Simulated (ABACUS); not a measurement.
Band-structure run of HfO2 (part 1 of 2)

HfO2 (Fm-3m, 3 atoms in the cell), computed with Kohn-Sham DFT of a periodic cell, PBE, PseudoDojo NC SR 0.5 PBE stringent, no spin polarisation (ABACUS 3.10.1).

The structure derives from an entry of the Crystallography Open Database. It belongs to a series of runs on one base structure; here: bands on the converged density.

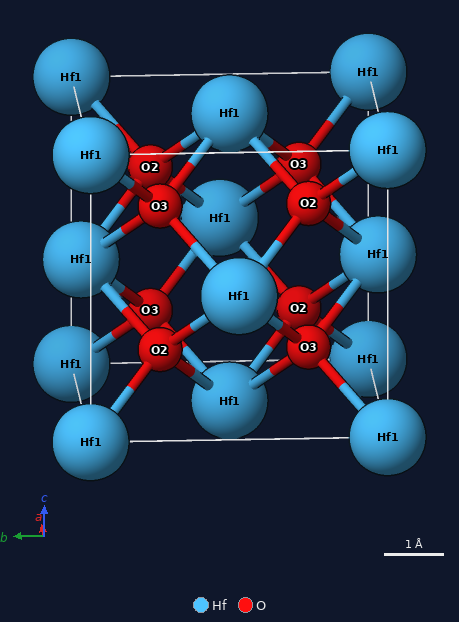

**Figure 1.** The input geometry (ball-and-stick view of the cell 4 times as large as that of the calculation, set on its symmetry axes, seen at an oblique angle; atoms are numbered from 1 in the order of the input).

The input
```
INPUT_PARAMETERS
suffix              HfO2
calculation         nscf
basis_type          lcao
pseudo_dir          ./
orbital_dir         ./
symmetry            -1
dft_functional      pbe
ecutwfc             132.0
pseudo_rcut         10
nspin               1
nbands              29
ks_solver           scalapack_gvx
smearing_method     fd
smearing_sigma      0.00367493
scf_thr             1e-07
scf_nmax            100
mixing_type         broyden
mixing_beta         0.7
init_chg            file
out_band            1
```

File STRU
```
ATOMIC_SPECIES
Hf 178.4900 Hf.upf
O 15.9990 O.upf

NUMERICAL_ORBITAL
Hf_confined-atom_8au_3s2p2d2f.orb
O_confined-atom_6au_2s2p1d.orb

LATTICE_CONSTANT
1.8897261246

LATTICE_VECTORS
0.0000000000 2.5575000000 2.5575000000
2.5575000000 0.0000000000 2.5575000000
2.5575000000 2.5575000000 0.0000000000

ATOMIC_POSITIONS
Cartesian

Hf
0.0
1
0.0000000000 0.0000000000 0.0000000000 1 1 1

O
0.0
2
3.8362500000 3.8362500000 3.8362500000 1 1 1
1.2787500000 1.2787500000 1.2787500000 1 1 1
```

File KPT
```
K_POINTS
12
Line
0.00000000 0.00000000 0.00000000 10 // G
0.50000000 0.00000000 0.50000000 10 // X
0.50000000 0.25000000 0.75000000 10 // W
0.37500000 0.37500000 0.75000000 10 // K
0.00000000 0.00000000 0.00000000 10 // G
0.50000000 0.50000000 0.50000000 10 // L
0.62500000 0.25000000 0.62500000 10 // U
0.50000000 0.25000000 0.75000000 10 // W
0.50000000 0.50000000 0.50000000 10 // L
0.37500000 0.37500000 0.75000000 1 // K
0.62500000 0.25000000 0.62500000 10 // U
0.50000000 0.00000000 0.50000000 1 // X
```

Launch command:
```bash
OMP_NUM_THREADS=1 mpirun -np 4 abacus > log
```

Log
```
ABACUS v3.10.1

               Atomic-orbital Based Ab-initio Computation at UStc

 ------------------------------------------------------------------------------------

 READING GENERAL INFORMATION
                           global_out_dir = OUT.HfO2/
                           global_in_card = INPUT
                               pseudo_dir = ./
                              orbital_dir = ./
                                    DSIZE = 4
                                    GSIZE = 1

 READING UNITCELL INFORMATION
                                    ntype = 2
                  lattice constant (Bohr) = 1.88973
              lattice constant (Angstrom) = 1

 READING ATOM TYPE 1
                               atom label = Hf
                      L=0, number of zeta = 3
                      L=1, number of zeta = 2
                      L=2, number of zeta = 2
                      L=3, number of zeta = 2
             number of atom for this type = 1

 READING ATOM TYPE 2
                               atom label = O
                      L=0, number of zeta = 2
                      L=1, number of zeta = 2
                      L=2, number of zeta = 1
             number of atom for this type = 2

                        TOTAL ATOM NUMBER = 3
CARTESIAN COORDINATES ( UNIT =       1.889726124600 Bohr ).
    atom                   x                   y                   z     mag                  vx                  vy                  vz
tauc_Hf1            0.0000000000        0.0000000000        0.0000000000  0.0000        0.0000000000        0.0000000000        0.0000000000
tauc_O1            3.8362500000        3.8362500000        3.8362500000  0.0000        0.0000000000        0.0000000000        0.0000000000
tauc_O2            1.2787500000        1.2787500000        1.2787500000  0.0000        0.0000000000        0.0000000000        0.0000000000

                          Volume (Bohr^3) = 225.774
                             Volume (A^3) = 33.4562

 Lattice vectors: (Cartesian coordinate: in unit of a_0)
                   +0             +2.5575             +2.5575
              +2.5575                  +0             +2.5575
              +2.5575             +2.5575                  +0
 Reciprocal vectors: (Cartesian coordinate: in unit of 2 pi/a_0)
            -0.195503           +0.195503           +0.195503
            +0.195503           -0.195503           +0.195503
            +0.195503           +0.195503           -0.195503
 The esolver type has been set to : ksdft_lcao

                PAO radial cut off (Bohr) = 10

 Read in pseudopotential file is Hf.upf
                     pseudopotential type = NC
          exchange-correlation functional = PBE
                 nonlocal core correction = 1
                        valence electrons = 26
                                     lmax = 3
                           number of zeta = 5
                     number of projectors = 8
                           L of projector = 0
                           L of projector = 0
                           L of projector = 1
                           L of projector = 1
                           L of projector = 2
                           L of projector = 2
                           L of projector = 3
                           L of projector = 3
                PAO radial cut off (Bohr) = 10

 Read in pseudopotential file is O.upf
                     pseudopotential type = NC
          exchange-correlation functional = PBE
                 nonlocal core correction = 1
                        valence electrons = 6
                                     lmax = 2
                           number of zeta = 2
                     number of projectors = 5
                           L of projector = 0
                           L of projector = 0
                           L of projector = 1
                           L of projector = 1
                           L of projector = 2
     initial pseudo atomic orbital number = 25

 SETUP THE ELECTRONS NUMBER
            electron number of element Hf = 26
      total electron number of element Hf = 26
             electron number of element O = 6
       total electron number of element O = 12
            AUTOSET number of electrons:  = 38
                           occupied bands = 19
                                   NLOCAL = 59
                                   NBANDS = 29
                                   NBANDS = 29
                                   NLOCAL = 59

%%%%%%%%%%%%%%%%%%%%%%%%%%%%%%%%%%%%%%%%%%%%%%%%%%%%%%%%%%%%%%%%%%%%%%%%%%%%%%%%%%%%%%%%%%%%%%%%%%%%%%%%%%
 Warning: the number of valence electrons in pseudopotential > 4 for Hf: [Xe] 4f14 5d2 6s2
 Pseudopotentials with additional electrons can yield (more) accurate outcomes, but may be less efficient.
 If you're confident that your chosen pseudopotential is appropriate, you can safely ignore this warning.
%%%%%%%%%%%%%%%%%%%%%%%%%%%%%%%%%%%%%%%%%%%%%%%%%%%%%%%%%%%%%%%%%%%%%%%%%%%%%%%%%%%%%%%%%%%%%%%%%%%%%%%%%%

 SETUP THE PLANE WAVE BASIS
 energy cutoff for charge/potential (unit:Ry) = 528
            fft grid for charge/potential = [ 50, 50, 50 ]
                        fft grid division = [ 5, 5, 5 ]
        big fft grid for charge/potential = [ 10, 10, 10 ]
                                     nbxx = 300
                                     nrxx = 37500

 SETUP PLANE WAVES FOR CHARGE/POTENTIAL
                    number of plane waves = 45911
                         number of sticks = 1687

 PARALLEL PW FOR CHARGE/POTENTIAL
     PROC   COLUMNS(POT)             PW
        1            422          11478
        2            421          11478
        3            421          11478
        4            423          11477
 --------------- sum -------------------
        4           1687          45911
                            number of |g| = 418
                                  max |g| = 47.7005
                                  min |g| = 0.114665

----------- Double Check Mixing Parameters Begin ------------
mixing_type: broyden
mixing_beta: 0.7
mixing_gg0: 1
mixing_gg0_min: 0.1
mixing_ndim: 8
----------- Double Check Mixing Parameters End ------------

 SETUP K-POINTS
                                    nspin = 1
                                   nkstot = 102
K-POINTS DIRECT COORDINATES
 KPOINTS    DIRECT_X    DIRECT_Y    DIRECT_Z  WEIGHT
       1  0.00000000  0.00000000  0.00000000  1.0000
       2  0.05000000  0.00000000  0.05000000  1.0000
       3  0.10000000  0.00000000  0.10000000  1.0000
       4  0.15000000  0.00000000  0.15000000  1.0000
       5  0.20000000  0.00000000  0.20000000  1.0000
       6  0.25000000  0.00000000  0.25000000  1.0000
       7  0.30000000  0.00000000  0.30000000  1.0000
       8  0.35000000  0.00000000  0.35000000  1.0000
       9  0.40000000  0.00000000  0.40000000  1.0000
      10  0.45000000  0.00000000  0.45000000  1.0000
      11  0.50000000  0.00000000  0.50000000  1.0000
      12  0.50000000  0.02500000  0.52500000  1.0000
      13  0.50000000  0.05000000  0.55000000  1.0000
      14  0.50000000  0.07500000  0.57500000  1.0000
      15  0.50000000  0.10000000  0.60000000  1.0000
      16  0.50000000  0.12500000  0.62500000  1.0000
      17  0.50000000  0.15000000  0.65000000  1.0000
      18  0.50000000  0.17500000  0.67500000  1.0000
      19  0.50000000  0.20000000  0.70000000  1.0000
      20  0.50000000  0.22500000  0.72500000  1.0000
      21  0.50000000  0.25000000  0.75000000  1.0000
      22  0.48750000  0.26250000  0.75000000  1.0000
      23  0.47500000  0.27500000  0.75000000  1.0000
      24  0.46250000  0.28750000  0.75000000  1.0000
      25  0.45000000  0.30000000  0.75000000  1.0000
      26  0.43750000  0.31250000  0.75000000  1.0000
      27  0.42500000  0.32500000  0.75000000  1.0000
      28  0.41250000  0.33750000  0.75000000  1.0000
      29  0.40000000  0.35000000  0.75000000  1.0000
      30  0.38750000  0.36250000  0.75000000  1.0000
[... 72 further k points ...]

           k-point number in this process = 102
       minimum distributed K point number = 102

[... K-POINTS CARTESIAN COORDINATES: 102 rows ...]

[... K-POINTS DIRECT COORDINATES: 102 rows ...]

 SETUP PLANE WAVES FOR WAVE FUNCTIONS
     energy cutoff for wavefunc (unit:Ry) = 132
              fft grid for wave functions = [ 50, 50, 50 ]
                    number of plane waves = 6879
                         number of sticks = 475

 PARALLEL PW FOR WAVE FUNCTIONS
     PROC   COLUMNS(POT)             PW
        1            119           1721
        2            118           1718
        3            119           1720
        4            119           1720
 --------------- sum -------------------
        4            475           6879

 SET NONLOCAL PSEUDOPOTENTIAL PROJECTORS
 SET NONLOCAL PSEUDOPOTENTIAL PROJECTORS
 max number of nonlocal projetors among all species is 8

 -------------------------------------------
 NONSELF-CONSISTENT
 -------------------------------------------

 SETUP SEARCHING RADIUS FOR PROGRAM TO SEARCH ADJACENT ATOMS
                  longest orb rcut (Bohr) = 8
   longest nonlocal projector rcut (Bohr) = 1.66
                     search radius (Bohr) = 19.3
              searching radius is (Bohr)) = 19.3
         searching radius unit is (Bohr)) = 1.89
                         PeriodicBoundary = 1
                        Radius(unit:lat0) = 10.2
                                   glayer = [ 5, 5, 5 ]
                             glayer_minus = [ 4, 4, 4 ]

Find the coordinate range of the input atom(unit:lat0).
                                  min_tau = [ -20.5, -20.5, -20.5 ]
                                  max_tau = [ 24.3, 24.3, 24.3 ]
                                BoxNumber = [ 9, 9, 9 ]
```
